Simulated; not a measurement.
# 1T-MgI₂ monolayer: projected density of states

1T-MgI₂ monolayer, with a = 4.076 Å in the plane. Computed with PBEsol (a plane-wave cutoff of 420 eV and 6 × 6 × 1 k-points). The curves are smoothed (Gaussian, σ = 0.21 eV). Zero is the top of the valence band. Much of the empty weight without a curve is what the projection leaves unassigned; the run counts them as Mg 3p, though other empty shells have a part in them.

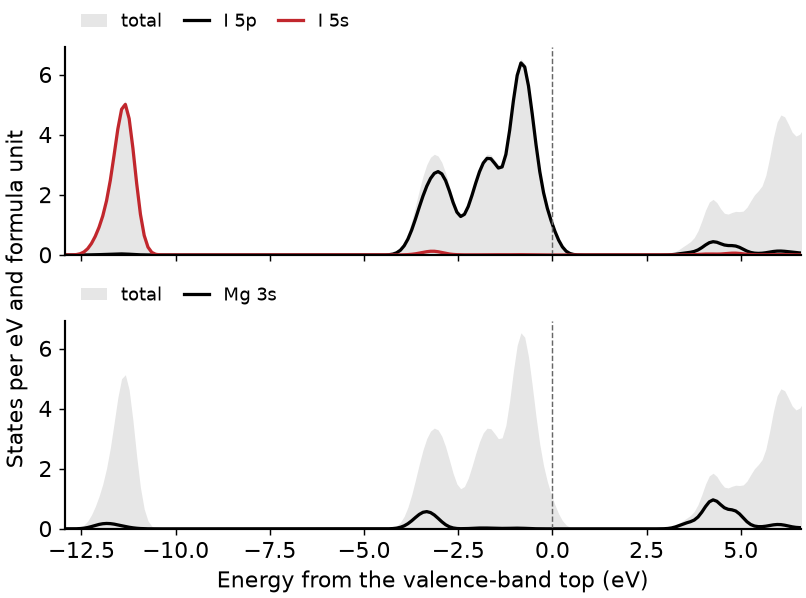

## Exercises

1. Which shell makes up most of the top of the valence band?
2. Which shell gives the states between −12.3 and −10.9 eV, and how many electrons per formula unit do they hold?
3. Where in the plot is the highest peak of filled states, and what makes it?

## Answers

1. Nearly all I 5p (98 %), counted over the uppermost 1 eV.
2. Nearly all I 5s (95 %); 4 electrons.
3. Near −0.8 eV; nearly all I 5p (98 %).

PBEsol as a rule gives too small a gap. Spin–orbit coupling is left out; with I it would split and shift some states.

The run (SCF, states at listed k-points, fields at the nuclei and DOS, PBEsol, MgI2, 3 atoms, k-mesh 6×6×1, cutoff 420 eV) took 12 s on 2 threads of Arm Neoverse V2, shared host.
